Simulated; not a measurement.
# Geometry relaxation, with input and output: LiTa27N27 (part 1 of 3)

System: LiTa27N27 (defect cell, 55 atoms in the cell).
Method: DFT PBE, scalar-relativistic, plane waves, PAW, spin-polarised.

The structure derives from an entry of the Crystallography Open Database.

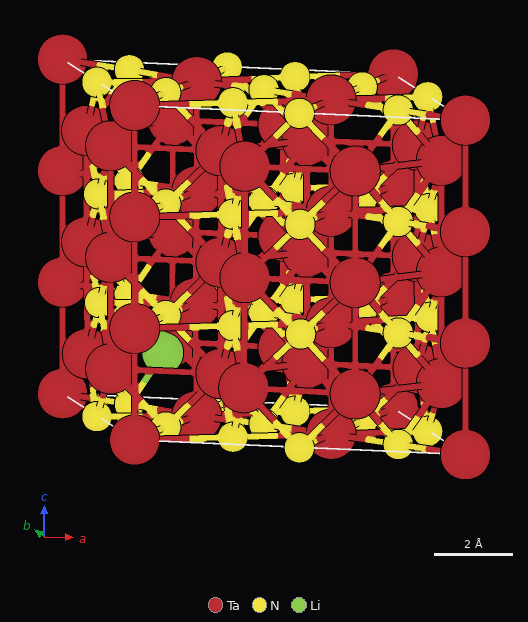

The structure as given in the input (ball-and-stick view of the cell of the calculation, seen slightly off an axis). An atom can appear more than once, as a periodic image.

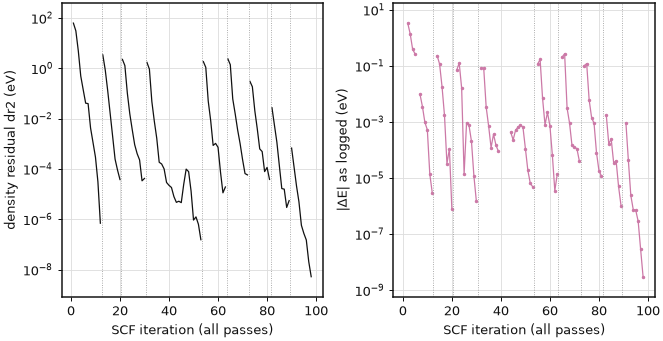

Convergence of the self-consistent field: density residual dr2 and size of the energy change against the SCF iteration. The dotted lines part the SCF passes of the relaxation: geometry steps, rejected trials and re-solves on a re-selected basis. The 9 passes take 8 to 23 iterations each, 98 in all.

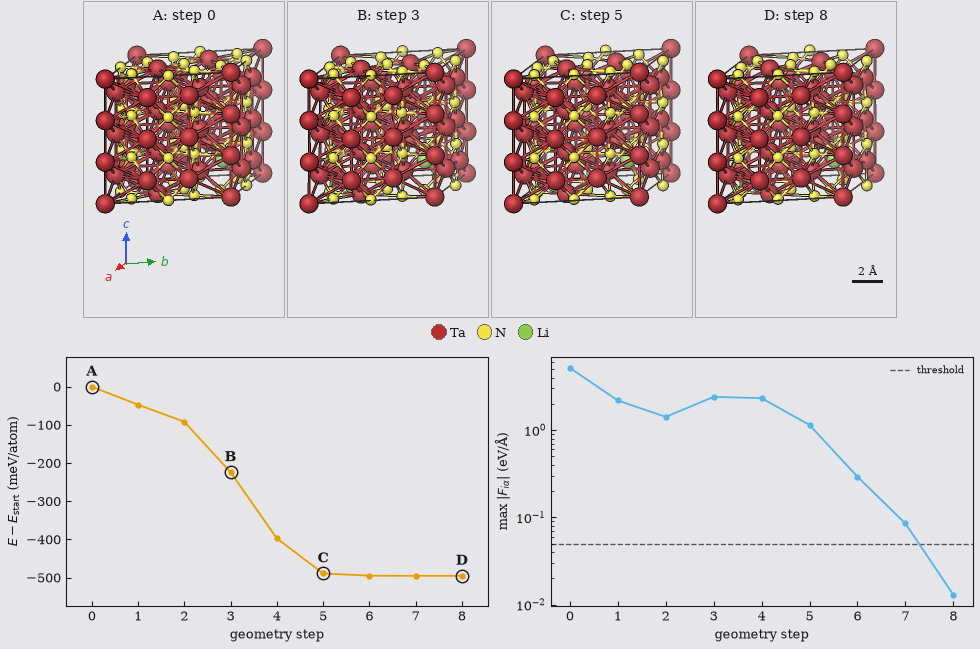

Frames of the relaxation (ball-and-stick view of the cell of the calculation, seen slightly off an axis) above the curves, on which the letters mark them (the first geometry is step 0 here and step 1 in the log).

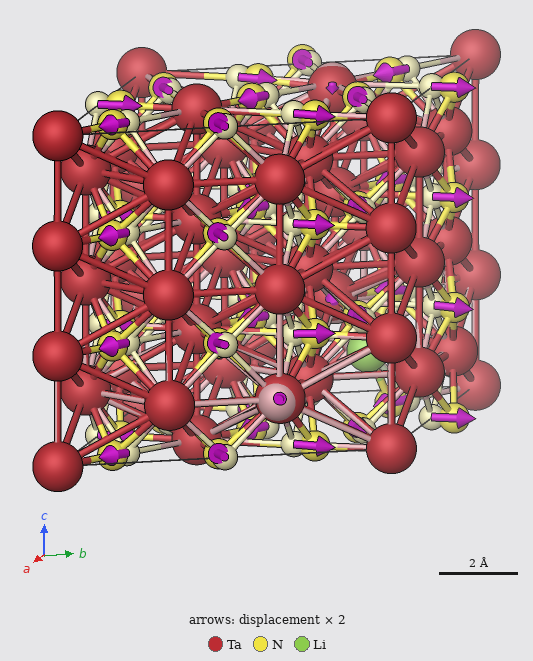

Start (faint) and end (solid) with the displacements as pink arrows, magnified 2 times (ball-and-stick view of the cell of the calculation, seen slightly off an axis). The atom that moves furthest is N28 (0.62 Å). By element the largest moves are N 0.62 Å, Ta 0.25 Å, Li 0.10 Å. The cell doesn't change. Among the contacts that change: Ta5–N44 2.524 → 3.231 Å, Ta1–N28 2.558 → 3.191 Å, Ta5–N41 2.640 → 2.015 Å, Ta4–N43 2.615 → 3.231 Å. Bonds break: Ta5–N44 (2.52 → 3.23 Å). Among the angles that change: Ta16–N53–Ta23 179.4° → 148.5°, Ta18–N28–Ta19 177.7° → 146.9°, Ta16–N52–Ta24 179.2° → 148.5°. After 8 geometry steps the energy has fallen by 495 meV per atom. The largest force component goes from 5.2 to 0.013 eV/Å. (Atoms are counted from 1 in the order of the input.)

The input that produced these results follows, with the program's output.

### Input file
```yaml
crystal:
  lattice:
    - [7.7865, 4.495538, 0.0]
    - [-7.7865, 4.495538, 0.0]
    - [0.0, 0.0, 8.724]
  atoms:
    - { symbol: Ta, position: [0.0, 0.0, 0.0] }
    - { symbol: Ta, position: [0.0, 0.0, 0.333333] }
    - { symbol: Ta, position: [0.0, 0.0, 0.666667] }
    - { symbol: Ta, position: [0.3304632092, 0.6556229347, -0.0049072449], spin: 0.5 }
    - { symbol: Ta, position: [0.3276782846, 0.6629835412, 0.331352964], spin: 0.5 }
    - { symbol: Ta, position: [0.333333, 0.666667, 0.666667] }
    - { symbol: Ta, position: [0.666667, 0.333333, 0.0] }
    - { symbol: Ta, position: [0.666667, 0.333333, 0.333333] }
    - { symbol: Ta, position: [0.666667, 0.333333, 0.666667] }
    - { symbol: Ta, position: [0.333333, 0.333333, 0.166667] }
    - { symbol: Ta, position: [0.333333, 0.333333, 0.5] }
    - { symbol: Ta, position: [0.333333, 0.333333, 0.833333] }
    - { symbol: Ta, position: [0.666667, 0.0, 0.166667] }
    - { symbol: Ta, position: [0.666667, 0.0, 0.5] }
    - { symbol: Ta, position: [0.666667, 0.0, 0.833333] }
    - { symbol: Ta, position: [0.0016534805, 0.664123544, 0.1658660373], spin: 0.5 }
    - { symbol: Ta, position: [0.0, 0.666667, 0.5] }
    - { symbol: Ta, position: [0.0, 0.666667, 0.833333] }
    - { symbol: Ta, position: [0.3305044771, 1.0031045745, 0.1702541186], spin: 0.5 }
    - { symbol: Ta, position: [0.333333, 1.0, 0.5] }
    - { symbol: Ta, position: [0.333333, 1.0, 0.833333] }
    - { symbol: Ta, position: [0.666667, 0.666667, 0.166667] }
    - { symbol: Ta, position: [0.666667, 0.666667, 0.5] }
    - { symbol: Ta, position: [0.666667, 0.666667, 0.833333] }
    - { symbol: Ta, position: [0.0, 0.333333, 0.166667] }
    - { symbol: Ta, position: [0.0, 0.333333, 0.5] }
    - { symbol: Ta, position: [0.0, 0.333333, 0.833333] }
    - { symbol: "N", position: [0.1669096912, 0.8384298975, -0.0018470602], spin: 0.5 }
    - { symbol: "N", position: [0.1677887516, 0.8353149171, 0.3289333797], spin: 0.5 }
    - { symbol: "N", position: [0.166667, 0.833333, 0.666667] }
    - { symbol: "N", position: [0.5, 0.5, 0.0] }
    - { symbol: "N", position: [0.5, 0.5, 0.333333] }
    - { symbol: "N", position: [0.5, 0.5, 0.666667] }
    - { symbol: "N", position: [0.833333, 0.166667, 0.0] }
    - { symbol: "N", position: [0.833333, 0.166667, 0.333333] }
    - { symbol: "N", position: [0.833333, 0.166667, 0.666667] }
    - { symbol: "N", position: [0.333333, 0.166667, 0.0] }
    - { symbol: "N", position: [0.333333, 0.166667, 0.333333] }
    - { symbol: "N", position: [0.333333, 0.166667, 0.666667] }
    - { symbol: "N", position: [0.666667, 0.833333, 0.0] }
    - { symbol: "N", position: [0.666667, 0.833333, 0.333333] }
    - { symbol: "N", position: [0.666667, 0.833333, 0.666667] }
    - { symbol: "N", position: [-0.0050325298, 0.5008001538, 0.000419432] }
    - { symbol: "N", position: [0.0037685486, 0.503341967, 0.3412254611] }
    - { symbol: "N", position: [0.0, 0.5, 0.666667] }
    - { symbol: "N", position: [0.166667, 0.333333, 0.0] }
    - { symbol: "N", position: [0.166667, 0.333333, 0.333333] }
    - { symbol: "N", position: [0.166667, 0.333333, 0.666667] }
    - { symbol: "N", position: [0.4968734432, -0.0045708762, -0.0009077992] }
    - { symbol: "N", position: [0.5027524006, 0.0044211721, 0.3383614119] }
    - { symbol: "N", position: [0.5, 0.0, 0.666667] }
    - { symbol: "N", position: [0.833333, 0.666667, 0.0] }
    - { symbol: "N", position: [0.833333, 0.666667, 0.333333] }
    - { symbol: "N", position: [0.833333, 0.666667, 0.666667] }
    - { symbol: Li, position: [0.2476519895, 0.7462042102, 0.1678865767], spin: 0.5 }
magnetization:
  spin_polarized: true
basis:
  ecutwfc: 420
  fft_grid_basis: typed
kpoints:
  mp_grid: { grid: [3, 3, 2] }
hamiltonian:
  xc: pbe
  pseudopotentials: { kind: paw }
scf:
  occupations: { method: gaussian, width: 0.05 }
output:
  forces: true
  stress: false
  eigenvalues: false
  bader: false
  write_density: false
  volumetric_format: npy
  populations: true
relax:
  adjacent_minimum: "off"
  max_steps: 30
  f_tol: 0.05
```

Command:
```bash
dft run input.yaml --threads 8 --pin off --max-ram 16384MiB --backend cpu --events-out ev --progress --plain --runs-dir out
```

### Output
```
settings of this run that can trade accuracy for cost: output.eigenvalues: false. Do not mix this run's numbers with those of runs without the same settings; the input reference describes each key
Engine: dft, aarch64-unknown-linux-gnu
Pseudopotentials: kind: paw
Pseudopotential: Ta, paw, valence charge 13, recommended cutoff 420 eV (normal), Ta.paw
Pseudopotential: N, paw, valence charge 5, recommended cutoff 420 eV (normal), N.paw
Pseudopotential: Li, paw, valence charge 3, recommended cutoff 420 eV (normal), Li.paw
Functional definition: PBE
  parameter kappa = 0.804
  parameter beta = 0.06672455060314922
  exchange = pbe_x(kappa = kappa, mu = beta*pi^2/3)
  correlation = pbe_c(beta = beta)
Crystal: 55 atoms, lattice volume = 610.759 Å³
Basis set: ecut = 420 eV, 11873 PW (Γ), exchange–correlation on 128×128×120 points (8 copies of the dense FFT grid, shifted against one another)
Bands: 302, of which v1, the nominal top of the filled ones, is band 245 counted from 1 (244 counted from 0)
Symmetry: 1 space group operations
Space group: P1 (ITA 1), of the structure as read, at distance tolerance 8.5e-5 Å
Magnetic group: BNS 1.1 (UNI 1), of the structure as read, at distance tolerance 8.5e-5 Å
k-points: 10 of 18 (time reversal used)
Non-local potential: Ta, projectors of the file, l = 0: 3, l = 1: 2, l = 2: 2, l = 3: 1
Non-local potential: N, projectors of the file, l = 0: 2, l = 1: 2, l = 2: 1
Non-local potential: Li, projectors of the file, l = 0: 3, l = 1: 2, l = 2: 1
PAW form: soft (Blöchl's): semilocal exchange-correlation on the pseudo side does not see the compensation charge
PAW one-centre angular grid: Ta, 590 points (default); XC on 64 Gauss nodes
PAW one-centre angular grid: N, 110 points (default); XC on 64 Gauss nodes
PAW one-centre angular grid: Li, 110 points (default); XC on 64 Gauss nodes
Initial density: superposition of atomic densities (chi_scale 0.1, normalization cell, long waves kept (reshape's long-wave potential 0.08 eV rms))
Starting moments: Σ|m| = 3.5 μB on 7 of 55 sites
Initial wavefunctions: pseudopotential atomic-orbital guess
Functional: x = pbe(κ = 0.804, μ = 0.2195149727645171), c = pbe(β = 0.06672455060314922)
SCF iter   1: F=—  HF=-278775.801216 eV  |F-HF|=—  |Δ(HF+E_count)|=         —  Δρ=4.14e-2 (↑4.09e-2 ↓4.14e-2)  dr2=6.25e1  dr2_m=3.09e-1  M=0.693 μB ∫|m|=1.298 μB  β_m=0.30  ethr=3.10e-3  ⟨swp⟩=5.7  Hψ=22324  notcnv=0  defer=382
Mixer restart at iter 1: flushing history
preconditioner: auto → Kerker (q_TF=auto, 2.629 Å⁻¹)  [metal: Δε(μ)=0.011 eV  Ē_g=9.683 eV  σ=0.050 eV  W_gap=0.13  n_scr=198 (ndim 8)  ℏωp=24.7 eV  f_vac=0.000  D(μ)=13.23/eV (n_scr^D=70)]
spin=Collinear: Kerker preconditioning applied to the charge; magnetization (m = ρ↑ − ρ↓) channel mixes plain (no charge-response kernel on spin).
SCF iter   2: F=—  HF=-278772.429629 eV  |F-HF|=—  |Δ(HF+E_count)|=    3.37e0  Δρ=2.78e-2 (↑2.66e-2 ↓2.78e-2)  dr2=3.08e1  dr2_m=1.76e-1  M=0.529 μB ∫|m|=1.123 μB  β_m=0.54  ethr=3.10e-3  ⟨swp⟩=2.2  Hψ=9060  notcnv=0  defer=992
SCF iter   3: F=—  HF=-278773.840252 eV  |F-HF|=—  |Δ(HF+E_count)|=    1.41e0  Δρ=8.93e-3 (↑7.75e-3 ↓8.93e-3)  dr2=4.96e0  dr2_m=1.71e-2  M=0.247 μB ∫|m|=0.638 μB  β_m=0.68  ethr=3.10e-3  ⟨swp⟩=3.0  Hψ=8657  notcnv=0  defer=996
SCF iter   4: F=—  HF=-278773.445955 eV  |F-HF|=—  |Δ(HF+E_count)|=   3.94e-1  Δρ=3.48e-3 (↑3.48e-3 ↓2.94e-3)  dr2=4.94e-1  dr2_m=1.25e-3  M=0.105 μB ∫|m|=0.313 μB  β_m=0.82  ethr=1.01e-3  ⟨swp⟩=2.6  Hψ=8408  notcnv=0  defer=1016
SCF iter   5: F=—  HF=-278773.714040 eV  |F-HF|=—  |Δ(HF+E_count)|=   2.68e-1  Δρ=1.68e-3 (↑1.68e-3 ↓1.33e-3)  dr2=1.41e-1  dr2_m=5.34e-4  M=0.070 μB ∫|m|=0.213 μB  β_m=0.91  ethr=1.01e-4  ⟨swp⟩=2.9  Hψ=9851  notcnv=0  defer=1016
SCF iter   6: F=—  HF=-278773.702638 eV  |F-HF|=—  |Δ(HF+E_count)|=         —  Δρ=8.82e-4 (↑8.37e-4 ↓8.82e-4)  dr2=4.13e-2  dr2_m=3.46e-4  M=0.017 μB ∫|m|=0.087 μB  β_m=0.91  ethr=2.89e-5  ⟨swp⟩=2.0  Hψ=9263  notcnv=0  defer=1016
Mixer restart at iter 6: flushing history
SCF iter   7: F=—  HF=-278773.712423 eV  |F-HF|=—  |Δ(HF+E_count)|=   9.79e-3  Δρ=8.23e-4 (↑7.01e-4 ↓8.23e-4)  dr2=3.95e-2  dr2_m=5.99e-5  M=0.006 μB ∫|m|=0.048 μB  β_m=0.74  ethr=8.45e-6  ⟨swp⟩=2.0  Hψ=9165  notcnv=0  defer=1016
SCF iter   8: F=—  HF=-278773.708863 eV  |F-HF|=—  |Δ(HF+E_count)|=   3.56e-3  Δρ=2.52e-4 (↑1.55e-4 ↓2.52e-4)  dr2=4.28e-3  dr2_m=4.36e-5  M=0.005 μB ∫|m|=0.040 μB  β_m=0.87  ethr=8.07e-6  ⟨swp⟩=2.0  Hψ=6813  notcnv=0  defer=1016
SCF iter   9: F=—  HF=-278773.707894 eV  |F-HF|=—  |Δ(HF+E_count)|=   9.69e-4  Δρ=1.39e-4 (↑1.39e-4 ↓1.31e-4)  dr2=1.13e-3  dr2_m=7.88e-7  M=-0.001 μB ∫|m|=0.010 μB  β_m=0.84  ethr=8.76e-7  ⟨swp⟩=2.0  Hψ=9024  notcnv=0  defer=1016
SCF iter  10: F=—  HF=-278773.708421 eV  |F-HF|=—  |Δ(HF+E_count)|=   5.27e-4  Δρ=7.03e-5 (↑7.03e-5 ↓5.21e-5)  dr2=2.96e-4  dr2_m=9.53e-7  M=-0.000 μB ∫|m|=0.009 μB  β_m=0.92  ethr=2.31e-7  ⟨swp⟩=2.0  Hψ=9016  notcnv=0  defer=1016
SCF iter  11: F=—  HF=-278773.708435 eV  |F-HF|=—  |Δ(HF+E_count)|=   1.40e-5  Δρ=2.82e-5 (↑2.82e-5 ↓2.57e-5)  dr2=3.10e-5  dr2_m=6.03e-7  M=-0.000 μB ∫|m|=0.007 μB  β_m=0.89  ethr=6.05e-8  ⟨swp⟩=2.0  Hψ=9020  notcnv=0  defer=1016
SCF iter  12: F=-278773.708432 eV  HF=-278773.708432 eV  |F-HF|=5.43e-7  |Δ(HF+E_count)|=   3.02e-6  Δρ=4.98e-6 (↑4.64e-6 ↓4.98e-6)  dr2=7.01e-7  dr2_m=5.24e-8  M=-0.000 μB ∫|m|=0.003 μB  ethr=6.34e-9  ⟨swp⟩=1.5  Hψ=14256  notcnv=0
WARN: the starting moments were not kept: the SCF closed with an absolute magnetisation of 2.5e-3 μB, where they sum to 3.5 μB in size (7 sites). That is at most 0.1 of that sum. Measured as dr2_m measures the in/out step, that magnetisation stands 9.4e-8 eV from none, at or under the dr2_threshold of 6.3e-5 eV: it is no larger than a step whose dr2_m would equal this threshold. The system may hold no moment; this SCF shows only that its start led to no more than that. To try another start: raise the starting moments (crystal.atoms[].spin, magnetization.per_species, magnetization.initial_magnetization, or on a non-collinear deck that types none of these the spinor_matrix: blocks that start its atoms; where the total moment is fixed, keep their sum and leave initial_magnetization as it is; typed ones take the place of any that the run laid by itself, positive ones on a crystal's lanthanoids without a Hubbard term where scf.initial_density.shell_occupations: [] is typed) or, if the notice of its spin-set hold's release reads "site moments contracting" or "site moments show no strong build", lengthen the hold (scf.mixing.spin_hold: { on: { confirm: 4 } }). Each may lead to a state that holds a moment. A second SCF, from the converged charge density, with the starting moments and any scf.initial_density.shell_occupations laid on it anew, would have followed, and was not run: the deck does not ask for one (magnetization.retry_lost_moments is false, the default). To let it run, set magnetization.retry_lost_moments: true and run the deck again, where that key's refused combinations let it; where memory then withholds it, that run's warning says so.
SCF 1 converged in 12 iterations: F = -278773.708432 eV  dr2 = 7.01e-7
  greatest PAW one-centre occupation: 1.002 electrons in one spin orbital (limit 2), on the Li atom at site 54 (counted from 0), in its partial waves of l = 0
```

Cost: a run of the calculation behind this (55 atoms in its input) took 19 min of wall time on 8 threads of Arm Neoverse V2, with a peak memory of 7.4 GiB. The host was shared, so the time is rough. The program was a development build.
